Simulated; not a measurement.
**WSiH₃+ (singlet): BHLYP, CAM-B3LYP over a scan of the distance W1–Si2, def2-SVP**

Aim: run WSiH₃+ (singlet) with these functionals over a scan of the distance W1–Si2, and hold them against the top wave-function level at the same points.

The runs use an electronic-structure code, Gaussian basis; def2-SVP, all electrons in the functionals.

To be run: BHLYP, CAM-B3LYP, at 1.900 Å; 2.075 Å; 2.320 Å; 2.595 Å; 2.863 Å; 3.275 Å; 3.727 Å; 4.360 Å; 5.224 Å; 6.331 Å; 7.692 Å.

19 further runs of the same task are left out: 1 for a known fault of the program, 14 that didn't finish, 4 set aside as unsound or not needed.

**1. The system**

The geometry derives from a PBE0/def2-TZVP stationary point (not a proven minimum). One bond is set to the value named and the two fragments are kept rigid. No spin-orbit coupling is included. Elements past krypton take def2 core potentials.

5 atoms, charge 1, spin multiplicity 1.

Atoms are counted from 1 here; the program's logs count them from 0.

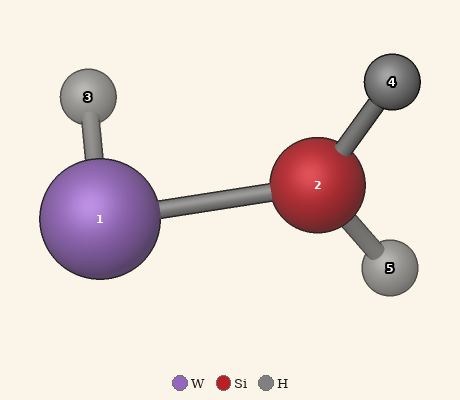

The geometry (tungsten purple, silicon red, hydrogen grey); atoms are numbered from 1 in the order of the file.

No dispersion term is added.

The geometry shown and the zero of energy belong to the point 2.320 Å. The yardstick, UCCSD(T), and other wave-function levels (R restricted, U unrestricted, valence and pair active spaces) come from earlier runs.

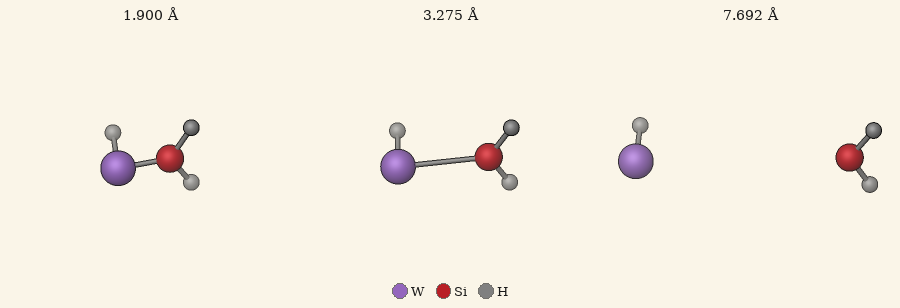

Three points of the scan; sticks are drawn by distance.

**2. BHLYP, 1.900 Å**

The input, in.yaml:

```yaml
crystal:
  periodic: [false, false, false]
  atoms:
    - {symbol: W, position_ang: [0.006630, -0.005751, 0.274054]}
    - {symbol: Si, position_ang: [0.008343, 0.000150, -1.625936]}
    - {symbol: H, position_ang: [-1.237709, 1.101508, 0.148967]}
    - {symbol: H, position_ang: [0.526964, 1.048479, -2.533718]}
    - {symbol: H, position_ang: [-0.731027, -1.105186, -2.294974]}
basis:
  gaussian: {orbitals: def2-SVP}
total_charge: 1
magnetization: {spin_polarized: true, initial_magnetization: 0}
hamiltonian: {xc: {name: BHLYP}}
```

Run with:

```bash
dft run in.yaml --threads 1 --pin off --events-out ev --progress --plain --max-ram 2393MiB
```

The program printed:

```text
Functional definition: BHLYP
  name "BHLYP"
  cite "Becke, J. Chem. Phys. 98, 1372 (1993) doi:10.1063/1.464304"
  cite "Becke, Phys. Rev. A 38, 3098 (1988) doi:10.1103/PhysRevA.38.3098"
  cite "Lee, Yang & Parr, Phys. Rev. B 37, 785 (1988) doi:10.1103/PhysRevB.37.785"
  parameter a = 0.5
  exchange = (1 - a)*b88_x + a*exact_x
  correlation = lyp_c
641 factors; integrals over basis functions are off by at most 1.2e-3 eV
mean field evaluation 1: about -9726.6429 eV, gradient 2.6e1 eV
mean field evaluation 2: about -9727.1112 eV, gradient 2.5e1 eV
mean field evaluation 4: about -9730.0971 eV, gradient 2.1e0 eV
mean field evaluation 8: about -9730.1400 eV, gradient 2.3e-1 eV
mean field evaluation 16: about -9730.2235 eV, gradient 1.9e-3 eV
mean field evaluation 32: about -9730.8977 eV, gradient 2.7e-5 eV
mean field -9730.89765608 eV, -357.6038930217 hartree, gradient 6.4e-6 eV, S^2 1.017885; 7 other end points of the search recorded, 0 dependent functions left out
reference -9730.89780450 eV, -357.6038984761 hartree; 15, 15 occupied and 50, 50 virtual orbitals, 641 factors
Total energy: -9730.89780450 eV, -357.6038984761 hartree
```

It took 7.5 s on 1 thread of AMD EPYC 9R45, shared host.

From the report: ⟨S²⟩ of the determinant 1.018 (pure singlet: 0.00). The determinant is far from a pure spin state, so its energy mixes those of several spin states (harmless only where they are near-degenerate, as at dissociation).

**3. BHLYP, 2.075 Å**

The input, in.yaml:

```yaml
crystal:
  periodic: [false, false, false]
  atoms:
    - {symbol: W, position_ang: [0.006608, -0.005827, 0.298561]}
    - {symbol: Si, position_ang: [0.008478, 0.000618, -1.776428]}
    - {symbol: H, position_ang: [-1.237731, 1.101432, 0.173474]}
    - {symbol: H, position_ang: [0.527099, 1.048947, -2.684210]}
    - {symbol: H, position_ang: [-0.730892, -1.104718, -2.445466]}
basis:
  gaussian: {orbitals: def2-SVP}
total_charge: 1
magnetization: {spin_polarized: true, initial_magnetization: 0}
hamiltonian: {xc: {name: BHLYP}}
```

Launched as before.

The program printed:

```text
Functional definition: BHLYP
  name "BHLYP"
  cite "Becke, J. Chem. Phys. 98, 1372 (1993) doi:10.1063/1.464304"
  cite "Becke, Phys. Rev. A 38, 3098 (1988) doi:10.1103/PhysRevA.38.3098"
  cite "Lee, Yang & Parr, Phys. Rev. B 37, 785 (1988) doi:10.1103/PhysRevB.37.785"
  parameter a = 0.5
  exchange = (1 - a)*b88_x + a*exact_x
  correlation = lyp_c
642 factors; integrals over basis functions are off by at most 8.6e-4 eV
mean field evaluation 1: about -9728.9467 eV, gradient 2.4e1 eV
mean field evaluation 2: about -9729.2956 eV, gradient 2.3e1 eV
mean field evaluation 4: about -9731.9172 eV, gradient 2.0e0 eV
mean field evaluation 8: about -9731.9586 eV, gradient 2.2e-1 eV
mean field evaluation 16: about -9732.1328 eV, gradient 4.2e-2 eV
mean field evaluation 32: about -9732.8747 eV, gradient 6.5e-4 eV
mean field -9732.87466413 eV, -357.6765467273 hartree, gradient 7.7e-6 eV, S^2 1.107123; 7 other end points of the search recorded, 0 dependent functions left out
reference -9732.87481594 eV, -357.6765523062 hartree; 15, 15 occupied and 50, 50 virtual orbitals, 642 factors
Total energy: -9732.87481594 eV, -357.6765523062 hartree
```

Wall time 8 s (1 thread of AMD EPYC 9R45, shared host).

From the report: ⟨S²⟩ of the determinant 1.107 (pure singlet: 0.00). The determinant is far from a pure spin state, so its energy mixes those of several spin states (harmless only where they are near-degenerate, as at dissociation).

**4. BHLYP, 2.320 Å**

The input, in.yaml:

```yaml
crystal:
  periodic: [false, false, false]
  atoms:
    - {symbol: W, position_ang: [0.006577, -0.005934, 0.332874]}
    - {symbol: Si, position_ang: [0.008668, 0.001272, -1.987140]}
    - {symbol: H, position_ang: [-1.237762, 1.101325, 0.207787]}
    - {symbol: H, position_ang: [0.527289, 1.049601, -2.894922]}
    - {symbol: H, position_ang: [-0.730702, -1.104064, -2.656178]}
basis:
  gaussian: {orbitals: def2-SVP}
total_charge: 1
magnetization: {spin_polarized: true, initial_magnetization: 0}
hamiltonian: {xc: {name: BHLYP}}
```

The command is unchanged.

The program printed, cut to the lines that bear on the results:

```text
Functional definition: BHLYP
  name "BHLYP"
  cite "Becke, J. Chem. Phys. 98, 1372 (1993) doi:10.1063/1.464304"
  cite "Becke, Phys. Rev. A 38, 3098 (1988) doi:10.1103/PhysRevA.38.3098"
  cite "Lee, Yang & Parr, Phys. Rev. B 37, 785 (1988) doi:10.1103/PhysRevB.37.785"
[...]
642 factors; integrals over basis functions are off by at most 9.2e-4 eV
[...]
mean field -9733.69323314 eV, -357.7066285838 hartree, gradient 5.7e-6 eV, S^2 1.467716; 10 other end points of the search recorded, 0 dependent functions left out
reference -9733.69338768 eV, -357.7066342630 hartree; 15, 15 occupied and 50, 50 virtual orbitals, 642 factors
Total energy: -9733.69338768 eV, -357.7066342630 hartree
```

Run time: 12 s. Hardware: 1 thread of AMD EPYC 9R45, shared host.

From the report: ⟨S²⟩ of the determinant 1.468 (pure singlet: 0.00). The determinant is far from a pure spin state, so its energy mixes those of several spin states (harmless only where they are near-degenerate, as at dissociation).

**5. BHLYP, 2.595 Å**

The input, in.yaml:

```yaml
crystal:
  periodic: [false, false, false]
  atoms:
    - {symbol: W, position_ang: [0.006543, -0.006054, 0.371381]}
    - {symbol: Si, position_ang: [0.008881, 0.002007, -2.223605]}
    - {symbol: H, position_ang: [-1.237796, 1.101205, 0.246294]}
    - {symbol: H, position_ang: [0.527502, 1.050336, -3.131387]}
    - {symbol: H, position_ang: [-0.730489, -1.103329, -2.892643]}
basis:
  gaussian: {orbitals: def2-SVP}
total_charge: 1
magnetization: {spin_polarized: true, initial_magnetization: 0}
hamiltonian: {xc: {name: BHLYP}}
```

Same command.

The program printed, cut to the lines that bear on the results:

```text
Functional definition: BHLYP
  name "BHLYP"
  cite "Becke, J. Chem. Phys. 98, 1372 (1993) doi:10.1063/1.464304"
  cite "Becke, Phys. Rev. A 38, 3098 (1988) doi:10.1103/PhysRevA.38.3098"
  cite "Lee, Yang & Parr, Phys. Rev. B 37, 785 (1988) doi:10.1103/PhysRevB.37.785"
[...]
642 factors; integrals over basis functions are off by at most 9.5e-4 eV
[...]
mean field -9733.47993324 eV, -357.6987899570 hartree, gradient 4.4e-6 eV, S^2 1.760560; 10 other end points of the search recorded, 0 dependent functions left out
reference -9733.48009067 eV, -357.6987957423 hartree; 15, 15 occupied and 50, 50 virtual orbitals, 642 factors
Total energy: -9733.48009067 eV, -357.6987957423 hartree
```

Wall time 16 s (1 thread of AMD EPYC 9R45, shared host).

From the report: ⟨S²⟩ of the determinant 1.761 (pure singlet: 0.00). The determinant is far from a pure spin state, so its energy mixes those of several spin states (harmless only where they are near-degenerate, as at dissociation).

From 2.320 Å: +4.9 kcal/mol.

**6. BHLYP, 2.863 Å**

The input, in.yaml:

```yaml
crystal:
  periodic: [false, false, false]
  atoms:
    - {symbol: W, position_ang: [0.006509, -0.006170, 0.408911]}
    - {symbol: Si, position_ang: [0.009089, 0.002722, -2.454074]}
    - {symbol: H, position_ang: [-1.237830, 1.101089, 0.283824]}
    - {symbol: H, position_ang: [0.527710, 1.051051, -3.361856]}
    - {symbol: H, position_ang: [-0.730281, -1.102614, -3.123112]}
basis:
  gaussian: {orbitals: def2-SVP}
total_charge: 1
magnetization: {spin_polarized: true, initial_magnetization: 0}
hamiltonian: {xc: {name: BHLYP}}
```

Same command.

The program printed, cut to the lines that bear on the results:

```text
Functional definition: BHLYP
  name "BHLYP"
  cite "Becke, J. Chem. Phys. 98, 1372 (1993) doi:10.1063/1.464304"
  cite "Becke, Phys. Rev. A 38, 3098 (1988) doi:10.1103/PhysRevA.38.3098"
  cite "Lee, Yang & Parr, Phys. Rev. B 37, 785 (1988) doi:10.1103/PhysRevB.37.785"
[...]
643 factors; integrals over basis functions are off by at most 9.1e-4 eV
[...]
mean field -9732.94605551 eV, -357.6791703121 hartree, gradient 4.8e-6 eV, S^2 1.890506; 10 other end points of the search recorded, 0 dependent functions left out
reference -9732.94621594 eV, -357.6791762078 hartree; 15, 15 occupied and 50, 50 virtual orbitals, 643 factors
Total energy: -9732.94621594 eV, -357.6791762078 hartree
```

Run time: 12 s. Hardware: 1 thread of AMD EPYC 9R45, shared host.

From the report: ⟨S²⟩ of the determinant 1.891 (pure singlet: 0.00). The determinant is far from a pure spin state, so its energy mixes those of several spin states (harmless only where they are near-degenerate, as at dissociation).

From 2.320 Å: +17.2 kcal/mol.

**7. BHLYP, 3.275 Å**

The input, in.yaml:

```yaml
crystal:
  periodic: [false, false, false]
  atoms:
    - {symbol: W, position_ang: [0.006457, -0.006349, 0.466607]}
    - {symbol: Si, position_ang: [0.009408, 0.003823, -2.808376]}
    - {symbol: H, position_ang: [-1.237882, 1.100910, 0.341520]}
    - {symbol: H, position_ang: [0.528029, 1.052152, -3.716158]}
    - {symbol: H, position_ang: [-0.729962, -1.101513, -3.477414]}
basis:
  gaussian: {orbitals: def2-SVP}
total_charge: 1
magnetization: {spin_polarized: true, initial_magnetization: 0}
hamiltonian: {xc: {name: BHLYP}}
```

Same command.

The program printed, cut to the lines that bear on the results:

```text
Functional definition: BHLYP
  name "BHLYP"
  cite "Becke, J. Chem. Phys. 98, 1372 (1993) doi:10.1063/1.464304"
  cite "Becke, Phys. Rev. A 38, 3098 (1988) doi:10.1103/PhysRevA.38.3098"
  cite "Lee, Yang & Parr, Phys. Rev. B 37, 785 (1988) doi:10.1103/PhysRevB.37.785"
[...]
643 factors; integrals over basis functions are off by at most 9.5e-4 eV
[...]
mean field -9732.15893193 eV, -357.6502440542 hartree, gradient 6.0e-6 eV, S^2 1.948484; 10 other end points of the search recorded, 0 dependent functions left out
reference -9732.15909691 eV, -357.6502501171 hartree; 15, 15 occupied and 50, 50 virtual orbitals, 643 factors
Total energy: -9732.15909691 eV, -357.6502501171 hartree
```

Run time: 11 s. Hardware: 1 thread of AMD EPYC 9R45, shared host.

From the report: ⟨S²⟩ of the determinant 1.948 (pure singlet: 0.00). The determinant is far from a pure spin state, so its energy mixes those of several spin states (harmless only where they are near-degenerate, as at dissociation).

From 2.320 Å: +35.4 kcal/mol.

**8. BHLYP, 3.727 Å**

The input, in.yaml:

```yaml
crystal:
  periodic: [false, false, false]
  atoms:
    - {symbol: W, position_ang: [0.006400, -0.006546, 0.529905]}
    - {symbol: Si, position_ang: [0.009759, 0.005030, -3.197076]}
    - {symbol: H, position_ang: [-1.237939, 1.100713, 0.404818]}
    - {symbol: H, position_ang: [0.528380, 1.053359, -4.104858]}
    - {symbol: H, position_ang: [-0.729611, -1.100306, -3.866114]}
basis:
  gaussian: {orbitals: def2-SVP}
total_charge: 1
magnetization: {spin_polarized: true, initial_magnetization: 0}
hamiltonian: {xc: {name: BHLYP}}
```

Launched as before.

The program printed, cut to the lines that bear on the results:

```text
Functional definition: BHLYP
  name "BHLYP"
  cite "Becke, J. Chem. Phys. 98, 1372 (1993) doi:10.1063/1.464304"
  cite "Becke, Phys. Rev. A 38, 3098 (1988) doi:10.1103/PhysRevA.38.3098"
  cite "Lee, Yang & Parr, Phys. Rev. B 37, 785 (1988) doi:10.1103/PhysRevB.37.785"
[...]
644 factors; integrals over basis functions are off by at most 7.6e-4 eV
[...]
mean field -9731.53195159 eV, -357.6272029516 hartree, gradient 2.6e-6 eV, S^2 1.963673; 10 other end points of the search recorded, 0 dependent functions left out
reference -9731.53212187 eV, -357.6272092092 hartree; 15, 15 occupied and 50, 50 virtual orbitals, 644 factors
Total energy: -9731.53212187 eV, -357.6272092092 hartree
```

Wall time 13 s (1 thread of AMD EPYC 9R45, shared host).

From the report: ⟨S²⟩ of the determinant 1.964 (pure singlet: 0.00). The determinant is far from a pure spin state, so its energy mixes those of several spin states (harmless only where they are near-degenerate, as at dissociation).

From 2.320 Å: +49.8 kcal/mol.

**9. BHLYP, 4.360 Å**

The input, in.yaml:

```yaml
crystal:
  periodic: [false, false, false]
  atoms:
    - {symbol: W, position_ang: [0.006320, -0.006821, 0.618549]}
    - {symbol: Si, position_ang: [0.010249, 0.006721, -3.741428]}
    - {symbol: H, position_ang: [-1.238019, 1.100438, 0.493462]}
    - {symbol: H, position_ang: [0.528870, 1.055050, -4.649210]}
    - {symbol: H, position_ang: [-0.729121, -1.098615, -4.410466]}
basis:
  gaussian: {orbitals: def2-SVP}
total_charge: 1
magnetization: {spin_polarized: true, initial_magnetization: 0}
hamiltonian: {xc: {name: BHLYP}}
```

The command is unchanged.

The program printed, cut to the lines that bear on the results:

```text
Functional definition: BHLYP
  name "BHLYP"
  cite "Becke, J. Chem. Phys. 98, 1372 (1993) doi:10.1063/1.464304"
  cite "Becke, Phys. Rev. A 38, 3098 (1988) doi:10.1103/PhysRevA.38.3098"
  cite "Lee, Yang & Parr, Phys. Rev. B 37, 785 (1988) doi:10.1103/PhysRevB.37.785"
[...]
644 factors; integrals over basis functions are off by at most 7.6e-4 eV
[...]
mean field -9730.98871573 eV, -357.6072394022 hartree, gradient 4.1e-6 eV, S^2 1.980052; 10 other end points of the search recorded, 0 dependent functions left out
reference -9730.98889381 eV, -357.6072459463 hartree; 15, 15 occupied and 50, 50 virtual orbitals, 644 factors
Total energy: -9730.98889381 eV, -357.6072459463 hartree
```

Run time: 21 s. Hardware: 1 thread of AMD EPYC 9R45, shared host.

From the report: ⟨S²⟩ of the determinant 1.980 (pure singlet: 0.00). The determinant is far from a pure spin state, so its energy mixes those of several spin states (harmless only where they are near-degenerate, as at dissociation).

From 2.320 Å: +62.4 kcal/mol.

**10. BHLYP, 5.224 Å**

The input, in.yaml:

```yaml
crystal:
  periodic: [false, false, false]
  atoms:
    - {symbol: W, position_ang: [0.290193, -0.219786, 3.474765]}
    - {symbol: Si, position_ang: [0.294901, -0.203560, -1.749208]}
    - {symbol: H, position_ang: [-0.954146, 0.887473, 3.349678]}
    - {symbol: H, position_ang: [0.813522, 0.844769, -2.656990]}
    - {symbol: H, position_ang: [-0.444469, -1.308896, -2.418246]}
basis:
  gaussian: {orbitals: def2-SVP}
total_charge: 1
magnetization: {spin_polarized: true, initial_magnetization: 0}
hamiltonian: {xc: {name: BHLYP}}
```

Same command.

The program printed, cut to the lines that bear on the results:

```text
Functional definition: BHLYP
  name "BHLYP"
  cite "Becke, J. Chem. Phys. 98, 1372 (1993) doi:10.1063/1.464304"
  cite "Becke, Phys. Rev. A 38, 3098 (1988) doi:10.1103/PhysRevA.38.3098"
  cite "Lee, Yang & Parr, Phys. Rev. B 37, 785 (1988) doi:10.1103/PhysRevB.37.785"
[...]
644 factors; integrals over basis functions are off by at most 7.6e-4 eV
[...]
mean field -9730.61722609 eV, -357.5935874094 hartree, gradient 9.1e-6 eV, S^2 2.067133; 10 other end points of the search recorded, 0 dependent functions left out
reference -9730.61741412 eV, -357.5935943195 hartree; 15, 15 occupied and 50, 50 virtual orbitals, 644 factors
Total energy: -9730.61741412 eV, -357.5935943195 hartree
```

Run time: 32 s. Hardware: 1 thread of AMD EPYC 9R45, shared host.

From the report: ⟨S²⟩ of the determinant 2.067 (pure singlet: 0.00). The determinant is far from a pure spin state, so its energy mixes those of several spin states (harmless only where they are near-degenerate, as at dissociation).

From 2.320 Å: +70.9 kcal/mol.

**11. BHLYP, 6.331 Å**

The input, in.yaml:

```yaml
crystal:
  periodic: [false, false, false]
  atoms:
    - {symbol: W, position_ang: [0.289594, -0.221849, 4.138962]}
    - {symbol: Si, position_ang: [0.295300, -0.202185, -2.192005]}
    - {symbol: H, position_ang: [-0.954745, 0.885410, 4.013875]}
    - {symbol: H, position_ang: [0.813921, 0.846144, -3.099787]}
    - {symbol: H, position_ang: [-0.444070, -1.307521, -2.861043]}
basis:
  gaussian: {orbitals: def2-SVP}
total_charge: 1
magnetization: {spin_polarized: true, initial_magnetization: 0}
hamiltonian: {xc: {name: BHLYP}}
```

Launched as before.

The program printed, cut to the lines that bear on the results:

```text
Functional definition: BHLYP
  name "BHLYP"
  cite "Becke, J. Chem. Phys. 98, 1372 (1993) doi:10.1063/1.464304"
  cite "Becke, Phys. Rev. A 38, 3098 (1988) doi:10.1103/PhysRevA.38.3098"
  cite "Lee, Yang & Parr, Phys. Rev. B 37, 785 (1988) doi:10.1103/PhysRevB.37.785"
[...]
644 factors; integrals over basis functions are off by at most 7.6e-4 eV
[...]
mean field -9730.43886842 eV, -357.5870328860 hartree, gradient 3.9e-6 eV, S^2 2.201570; 27 other end points of the search recorded, 0 dependent functions left out
reference -9730.43906871 eV, -357.5870402466 hartree; 15, 15 occupied and 50, 50 virtual orbitals, 644 factors
Total energy: -9730.43906871 eV, -357.5870402466 hartree
```

Wall time 83 s (1 thread of AMD EPYC 9R45, shared host).

From the report: ⟨S²⟩ of the determinant 2.202 (pure singlet: 0.00). The determinant is far from a pure spin state, so its energy mixes those of several spin states (harmless only where they are near-degenerate, as at dissociation).

From 2.320 Å: +75.0 kcal/mol.

**12. BHLYP, 7.692 Å**

The input, in.yaml:

```yaml
crystal:
  periodic: [false, false, false]
  atoms:
    - {symbol: W, position_ang: [0.288858, -0.224385, 4.955557]}
    - {symbol: Si, position_ang: [0.295791, -0.200494, -2.736403]}
    - {symbol: H, position_ang: [-0.955481, 0.882874, 4.830470]}
    - {symbol: H, position_ang: [0.814412, 0.847835, -3.644185]}
    - {symbol: H, position_ang: [-0.443579, -1.305830, -3.405441]}
basis:
  gaussian: {orbitals: def2-SVP}
total_charge: 1
magnetization: {spin_polarized: true, initial_magnetization: 0}
hamiltonian: {xc: {name: BHLYP}}
```

The command is unchanged.

The program printed, cut to the lines that bear on the results:

```text
Functional definition: BHLYP
  name "BHLYP"
  cite "Becke, J. Chem. Phys. 98, 1372 (1993) doi:10.1063/1.464304"
  cite "Becke, Phys. Rev. A 38, 3098 (1988) doi:10.1103/PhysRevA.38.3098"
  cite "Lee, Yang & Parr, Phys. Rev. B 37, 785 (1988) doi:10.1103/PhysRevB.37.785"
[...]
644 factors; integrals over basis functions are off by at most 7.6e-4 eV
[...]
mean field -9730.38367493 eV, -357.5850045628 hartree, gradient 2.6e-6 eV, S^2 2.266407; 17 other end points of the search recorded, 0 dependent functions left out
reference -9730.38388863 eV, -357.5850124160 hartree; 15, 15 occupied and 50, 50 virtual orbitals, 644 factors
Total energy: -9730.38388863 eV, -357.5850124160 hartree
```

Wall time 75 s (1 thread of AMD EPYC 9R45, shared host).

From the report: ⟨S²⟩ of the determinant 2.266 (pure singlet: 0.00). The determinant is far from a pure spin state, so its energy mixes those of several spin states (harmless only where they are near-degenerate, as at dissociation).

From 2.320 Å: +76.3 kcal/mol.

**13. CAM-B3LYP, 1.900 Å**

The input, in.yaml:

```yaml
crystal:
  periodic: [false, false, false]
  atoms:
    - {symbol: W, position_ang: [0.006630, -0.005751, 0.274054]}
    - {symbol: Si, position_ang: [0.008343, 0.000150, -1.625936]}
    - {symbol: H, position_ang: [-1.237709, 1.101508, 0.148967]}
    - {symbol: H, position_ang: [0.526964, 1.048479, -2.533718]}
    - {symbol: H, position_ang: [-0.731027, -1.105186, -2.294974]}
basis:
  gaussian: {orbitals: def2-SVP}
total_charge: 1
magnetization: {spin_polarized: true, initial_magnetization: 0}
hamiltonian: {xc: {name: CAM-B3LYP}}
```

Launched as before.

The program printed, cut to the lines that bear on the results:

```text
Functional definition: CAM-B3LYP
  name "CAM-B3LYP"
  cite "Yanai, Tew & Handy, Chem. Phys. Lett. 393, 51 (2004) doi:10.1016/j.cplett.2004.06.011"
  cite "Iikura, Tsuneda, Yanai & Hirao, J. Chem. Phys. 115, 3540 (2001) doi:10.1063/1.1383587"
  cite "Becke, Phys. Rev. A 38, 3098 (1988) doi:10.1103/PhysRevA.38.3098"
  cite "Lee, Yang & Parr, Phys. Rev. B 37, 785 (1988) doi:10.1103/PhysRevB.37.785"
  cite "Vosko, Wilk & Nusair, Can. J. Phys. 58, 1200 (1980) doi:10.1139/p80-159"
[...]
  # Exact exchange under (alpha + beta erf(omega r))/r, Becke's under what is left of 1/r.
[...]
641 factors; integrals over basis functions are off by at most 1.2e-3 eV
229 factors; integrals over basis functions are off by at most 1.1e-4 eV
[...]
mean field -9732.91953030 eV, -357.6781955288 hartree, gradient 5.2e-6 eV, S^2 1.017136; 7 other end points of the search recorded, 0 dependent functions left out
reference -9732.91963800 eV, -357.6781994868 hartree; 15, 15 occupied and 50, 50 virtual orbitals, 641 factors
Total energy: -9732.91963800 eV, -357.6781994868 hartree
```

It took 8.5 s on 1 thread of AMD EPYC 9R45, shared host.

From the report: ⟨S²⟩ of the determinant 1.017 (pure singlet: 0.00). The determinant is far from a pure spin state, so its energy mixes those of several spin states (harmless only where they are near-degenerate, as at dissociation).

(Continued in part 2 of 2.)
